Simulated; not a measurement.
# C2H9AlOSi: single points with varied inputs

How do the results and run time of C2H9AlOSi respond when the settings are drawn wide?

The runs use an electronic-structure code, Gaussian basis; the settings change from run to run.

## Step 1: The molecule

The geometry comes from an earlier relaxation with PBE0-D4 in a triple-zeta def2 set; it is a stationary point, not always the lowest conformer.

14 atoms, charge 0, spin multiplicity 1.

Atoms are counted from 1 here; the program's logs count them from 0.

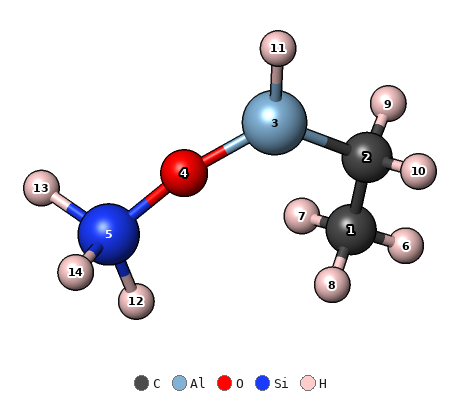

The structure; carbon dark grey, aluminium light blue, oxygen red, silicon blue, hydrogen pink; atoms are numbered from 1 in the order of the file.

Coordinates:

```xyz
14
charge 0, multiplicity 1
C     0.35940    0.43470    1.80829
C     0.19429   -1.05131    1.49225
Al   -0.19364   -1.49843   -0.36668
O    -0.30602   -0.25954   -1.50965
Si   -0.33165    1.14457   -2.31947
H     0.57691    0.60863    2.86631
H    -0.54289    1.00201    1.56579
H     1.17313    0.88251    1.23213
H    -0.60077   -1.48901    2.11124
H     1.09600   -1.60714    1.78388
H    -0.41665   -2.97424   -0.89495
H     0.09101    2.27175   -1.44216
H    -1.70598    1.42378   -2.81601
H     0.59406    1.08253   -3.48227
```

## Step 2: B97/6-31G*

Options: atoms shaken by 0.03 Å.

File in.yaml:

```yaml
crystal:
  periodic: [false, false, false]
  atoms:
    - {symbol: C, position_ang: [0.403311, 0.422107, 1.801039]}
    - {symbol: C, position_ang: [0.235819, -1.007773, 1.507344]}
    - {symbol: Al, position_ang: [-0.188868, -1.519341, -0.398584]}
    - {symbol: O, position_ang: [-0.342667, -0.254334, -1.489658]}
    - {symbol: Si, position_ang: [-0.357907, 1.131621, -2.321245]}
    - {symbol: H, position_ang: [0.583456, 0.584411, 2.863164]}
    - {symbol: H, position_ang: [-0.547396, 0.965463, 1.574003]}
    - {symbol: H, position_ang: [1.193770, 0.890592, 1.227922]}
    - {symbol: H, position_ang: [-0.584066, -1.479334, 2.145711]}
    - {symbol: H, position_ang: [1.076010, -1.624928, 1.765452]}
    - {symbol: H, position_ang: [-0.417130, -3.015697, -0.905888]}
    - {symbol: H, position_ang: [0.103881, 2.258644, -1.465225]}
    - {symbol: H, position_ang: [-1.646153, 1.424290, -2.792305]}
    - {symbol: H, position_ang: [0.612264, 1.056184, -3.496064]}
basis:
  gaussian: {orbitals: "6-31G*"}
hamiltonian: {xc: {name: B97}}
```

Started as:

```sh
> dft run in.yaml --threads 4 --pin off --events-out ev --progress --plain --max-ram 10444MiB
```

Output:

```text
Functional definition: B97
  name "B97"
  cite "Becke, J. Chem. Phys. 107, 8554 (1997) doi:10.1063/1.475007"
  parameter cx = 0.1943
  parameter cx0 = 0.8094
  parameter cx1 = 0.5073
  parameter cx2 = 0.7481
  parameter css0 = 0.1737
  parameter css1 = 2.3487
  parameter css2 = -2.4868
  parameter cos0 = 0.9454
  parameter cos1 = 0.7471
  parameter cos2 = -4.5961
  exchange = spin_sum(e_x_unif_s*poly(b97_u_x, cx0, cx1, cx2)) + cx*exact_x
  correlation = spin_sum(e_c_pw_same_spin*poly(b97_u_same, css0, css1, css2))
      + integral(e_c_pw_opposite_spin*poly(b97_u_opposite, cos0, cos1, cos2))
1032 factors; integrals over basis functions are off by at most 7.2e-4 eV
mean field evaluation 1: about -18728.9109 eV, gradient 7.3e1 eV
mean field evaluation 2: about -18705.8491 eV, gradient 1.3e2 eV
mean field evaluation 4: about -18739.6087 eV, gradient 7.8e0 eV
mean field evaluation 8: about -18739.9725 eV, gradient 3.4e-1 eV
mean field evaluation 16: about -18739.9728 eV, gradient 2.5e-5 eV
mean field -18739.97283985 eV, -688.6812994545 hartree, gradient 2.5e-5 eV, S^2 0.000000; 0 other end points of the search recorded, 0 dependent functions left out
reference -18739.97287036 eV, -688.6813005758 hartree; 28, 28 occupied and 73, 73 virtual orbitals, 1032 factors
Total energy: -18739.97287036 eV, -688.6813005758 hartree
```

Run time: 2.4 s. Hardware: 4 threads of AMD EPYC 7B13, shared host; peak memory 0.52 GiB.

## Step 3: B2PLYP/def2-mTZVP

This run has atoms shaken by 0.08 Å, the search for lower states set to full.

File in.yaml:

```yaml
crystal:
  periodic: [false, false, false]
  atoms:
    - {symbol: C, position_ang: [0.202985, 0.398637, 1.824541]}
    - {symbol: C, position_ang: [0.318524, -0.966957, 1.429774]}
    - {symbol: Al, position_ang: [-0.119796, -1.356080, -0.287163]}
    - {symbol: O, position_ang: [-0.206586, -0.247474, -1.495157]}
    - {symbol: Si, position_ang: [-0.261208, 1.025763, -2.192599]}
    - {symbol: H, position_ang: [0.586166, 0.637105, 2.988544]}
    - {symbol: H, position_ang: [-0.717408, 1.101908, 1.587024]}
    - {symbol: H, position_ang: [1.169527, 0.945149, 1.239692]}
    - {symbol: H, position_ang: [-0.589855, -1.629401, 2.029937]}
    - {symbol: H, position_ang: [0.938461, -1.576967, 1.783331]}
    - {symbol: H, position_ang: [-0.424781, -2.944028, -0.791913]}
    - {symbol: H, position_ang: [0.098286, 2.249235, -1.432363]}
    - {symbol: H, position_ang: [-1.749820, 1.418070, -2.928527]}
    - {symbol: H, position_ang: [0.515768, 1.022014, -3.330626]}
basis:
  gaussian: {orbitals: def2-mTZVP}
hamiltonian: {xc: {name: B2PLYP}}
scf: {lower_state_search: full}
```

Launched as before.

Output (excerpt; [...] marks lines left out):

```text
Functional definition: B2PLYP
  name "B2PLYP"
  cite "Grimme, J. Chem. Phys. 124, 034108 (2006) doi:10.1063/1.2148954"
  cite "Becke, Phys. Rev. A 38, 3098 (1988) doi:10.1103/PhysRevA.38.3098"
  cite "Lee, Yang & Parr, Phys. Rev. B 37, 785 (1988) doi:10.1103/PhysRevB.37.785"
[...]
1265 factors; integrals over basis functions are off by at most 1.0e-3 eV
[...]
mean field -18725.39258431 eV, -688.1454849465 hartree, gradient 2.8e-6 eV, S^2 0.000000; 0 other end points of the search recorded, 0 dependent functions left out
13 core orbitals not correlated: weight in the atoms' cores, before any rotation towards them, 1.000 or more for the frozen orbitals, at most 0.000 for the correlated occupied ones
reference -18725.39280079 eV, -688.1454929021 hartree; 15, 15 occupied and 105, 105 virtual orbitals, 1265 factors
second order -20.38327524 eV of doubles, -0.00000000 eV of singles
Total energy: -18730.89628511 eV, -688.3477422202 hartree
```

It took 2.3 s on 4 threads of AMD EPYC 7B13, shared host; peak memory 0.52 GiB.

## Step 4: PBE0/def2-SVPD

Options: density fitting with cc-pVTZ-jkfit, the search for lower states set to full.

File in.yaml:

```yaml
crystal:
  periodic: [false, false, false]
  atoms:
    - {symbol: C, position_ang: [0.359403, 0.434704, 1.808294]}
    - {symbol: C, position_ang: [0.194289, -1.051312, 1.492247]}
    - {symbol: Al, position_ang: [-0.193641, -1.498432, -0.366677]}
    - {symbol: O, position_ang: [-0.306018, -0.259543, -1.509646]}
    - {symbol: Si, position_ang: [-0.331652, 1.144573, -2.319472]}
    - {symbol: H, position_ang: [0.576912, 0.608631, 2.866305]}
    - {symbol: H, position_ang: [-0.542887, 1.002007, 1.565793]}
    - {symbol: H, position_ang: [1.173126, 0.882507, 1.232134]}
    - {symbol: H, position_ang: [-0.600769, -1.489011, 2.111235]}
    - {symbol: H, position_ang: [1.095998, -1.607141, 1.783876]}
    - {symbol: H, position_ang: [-0.416648, -2.974241, -0.894953]}
    - {symbol: H, position_ang: [0.091007, 2.271747, -1.442156]}
    - {symbol: H, position_ang: [-1.705977, 1.423778, -2.816012]}
    - {symbol: H, position_ang: [0.594060, 1.082532, -3.482269]}
basis:
  gaussian: {orbitals: def2-SVPD, fitting: {mean_field: cc-pVTZ-jkfit}}
hamiltonian: {xc: {name: PBE0}}
scf: {lower_state_search: full}
output: {forces: true}
```

Launched as before.

Output (excerpt; [...] marks lines left out):

```text
Functional definition: PBE0
  name "PBE0"
  cite "Adamo & Barone, J. Chem. Phys. 110, 6158 (1999) doi:10.1063/1.478522"
  cite "Perdew, Burke & Ernzerhof, Phys. Rev. Lett. 77, 3865 (1996) doi:10.1103/PhysRevLett.77.3865"
  parent pbe
[...]
749 factors; integrals over basis functions are off by at most 1.5e-1 eV
[...]
mean field -18725.82336798 eV, -688.1613159543 hartree, gradient 2.1e-5 eV, S^2 0.000000; 0 other end points of the search recorded, 0 dependent functions left out
[...]
reference -18725.82341625 eV, -688.1613177281 hartree; 28, 28 occupied and 155, 155 virtual orbitals, 749 factors
Total energy: -18725.82341625 eV, -688.1613177281 hartree
Atom 0 at     0.359403     0.434704     1.808294 Å, force    -0.020172    -0.198430    -0.030499 eV/Å
Atom 1 at     0.194289    -1.051312     1.492247 Å, force    -0.011155     0.179979    -0.128579 eV/Å
[...]
Atom 4 at    -0.331652     1.144573    -2.319472 Å, force    -0.016991     0.794733    -0.481697 eV/Å
Atom 5 at     0.576912     0.608631     2.866305 Å, force     0.046491     0.038217     0.225651 eV/Å
Atom 6 at    -0.542887     1.002007     1.565793 Å, force    -0.193869     0.130707    -0.043122 eV/Å
Atom 7 at     1.173126     0.882507     1.232134 Å, force     0.178993     0.104356    -0.116052 eV/Å
Atom 8 at    -0.600769    -1.489011     2.111235 Å, force    -0.162011    -0.103210     0.137102 eV/Å
Atom 9 at     1.095998    -1.607141     1.783876 Å, force     0.185897    -0.127554     0.070839 eV/Å
Atom 10 at    -0.416648    -2.974241    -0.894953 Å, force    -0.003420    -0.030930    -0.008498 eV/Å
Atom 11 at     0.091007     2.271747    -1.442156 Å, force     0.035200     0.100528     0.074968 eV/Å
Atom 12 at    -1.705977     1.423778    -2.816012 Å, force    -0.119304     0.022346    -0.044206 eV/Å
Atom 13 at     0.594060     1.082532    -3.482269 Å, force     0.078869    -0.008503    -0.103758 eV/Å
Dipole moment:     0.041303    -0.042269     0.235176 e Å
```

Wall time 2.2 s (4 threads of AMD EPYC 7B13, shared host); peak memory 0.52 GiB.

Largest force 0.929 eV/Å, dipole 1.16 D.

## Step 5: MP2/aug-cc-pVDZ

Set apart from the defaults: charge +1, multiplicity 2, density fitting with cc-pVTZ-jkfit, the search for lower states set to off.

Edit in.yaml of step 4 so:

```diff
@@ -18,5 +18,8 @@
 basis:
-  gaussian: {orbitals: def2-SVPD, fitting: {mean_field: cc-pVTZ-jkfit}}
-hamiltonian: {xc: {name: PBE0}}
-scf: {lower_state_search: full}
+  gaussian: {orbitals: aug-cc-pVDZ, fitting: {mean_field: cc-pVTZ-jkfit}}
+total_charge: 1
+magnetization: {spin_polarized: true, initial_magnetization: 1}
+hamiltonian: {xc: {name: HF}}
+correlation: {method: mp2}
+scf: {lower_state_search: off}
 output: {forces: true}
```

Launched as before.

Output (excerpt; [...] marks lines left out):

```text
Functional definition: HF
  name "HF"
  cite "Fock, Z. Phys. 61, 126 (1930) doi:10.1007/BF01340294"
  parent pbe
[...]
749 factors; integrals over basis functions are off by at most 3.4e-1 eV
[...]
mean field -18679.45018639 eV, -686.4571329636 hartree, gradient 7.7e-6 eV, S^2 0.776551; 0 other end points of the search recorded, 0 dependent functions left out
13 core orbitals not correlated: weight in the atoms' cores, before any rotation towards them, 1.000 or more for the frozen orbitals, at most 0.000 for the correlated occupied ones
reference -18679.45018639 eV, -686.4571329636 hartree; 15, 14 occupied and 176, 177 virtual orbitals, 749 factors
second order -17.53985361 eV of doubles, -0.00000000 eV of singles
[...]
Total energy: -18696.99004000 eV, -687.1017106949 hartree
Atom 0 at     0.359403     0.434704     1.808294 Å, force    -0.430118    -0.052223    -2.188644 eV/Å
[...]
Atom 5 at     0.576912     0.608631     2.866305 Å, force     0.098385    -0.498587     0.676824 eV/Å
Atom 6 at    -0.542887     1.002007     1.565793 Å, force    -0.296856     0.141851     0.117397 eV/Å
Atom 7 at     1.173126     0.882507     1.232134 Å, force     0.336314     0.099953    -0.009338 eV/Å
Atom 8 at    -0.600769    -1.489011     2.111235 Å, force    -0.820245    -0.376556    -0.610427 eV/Å
Atom 9 at     1.095998    -1.607141     1.783876 Å, force     0.477687    -0.469384    -0.862890 eV/Å
Atom 10 at    -0.416648    -2.974241    -0.894953 Å, force     0.076831    -0.226934     0.512312 eV/Å
Atom 11 at     0.091007     2.271747    -1.442156 Å, force     0.030924    -0.154781     0.206213 eV/Å
Atom 12 at    -1.705977     1.423778    -2.816012 Å, force     0.001104    -0.171020     0.146696 eV/Å
Atom 13 at     0.594060     1.082532    -3.482269 Å, force     0.028923    -0.182204     0.141940 eV/Å
Dipole moment:     0.167686    -0.767363     1.231412 e Å
Checks for a lower state left out: starts, cluster_reference, orbital_swaps, neighbouring_geometries, increment
```

Run time: 6 s. Hardware: 4 threads of AMD EPYC 7B13, shared host; peak memory 0.78 GiB.

Largest force 5.255 eV/Å, ⟨S²⟩ 0.777.

## Step 6: BLYP/def2-SVPD

Options: the search for lower states set to off.

Edit in.yaml of step 5 so:

```diff
@@ -18,8 +18,4 @@
 basis:
-  gaussian: {orbitals: aug-cc-pVDZ, fitting: {mean_field: cc-pVTZ-jkfit}}
-total_charge: 1
-magnetization: {spin_polarized: true, initial_magnetization: 1}
-hamiltonian: {xc: {name: HF}}
-correlation: {method: mp2}
+  gaussian: {orbitals: def2-SVPD}
+hamiltonian: {xc: {name: BLYP}}
 scf: {lower_state_search: off}
-output: {forces: true}
```

Same command.

Output (excerpt; [...] marks lines left out):

```text
Functional definition: BLYP
  name "BLYP"
  cite "Becke, Phys. Rev. A 38, 3098 (1988) doi:10.1103/PhysRevA.38.3098"
  cite "Lee, Yang & Parr, Phys. Rev. B 37, 785 (1988) doi:10.1103/PhysRevB.37.785"
[...]
1556 factors; their error is unknown
[...]
mean field -18735.12143324 eV, -688.5030135501 hartree, gradient 1.2e-6 eV, S^2 0.000000; 0 other end points of the search recorded, 0 dependent functions left out
reference -18735.12189638 eV, -688.5030305703 hartree; 28, 28 occupied and 155, 155 virtual orbitals, 1556 factors
Total energy: -18735.12189638 eV, -688.5030305703 hartree
Checks for a lower state left out: stability, starts, cluster_reference, orbital_swaps, neighbouring_geometries, increment
```

Wall time 1.1 s (4 threads of AMD EPYC 7B13, shared host); peak memory 0.52 GiB.

(Continued in part 2 of 2.)
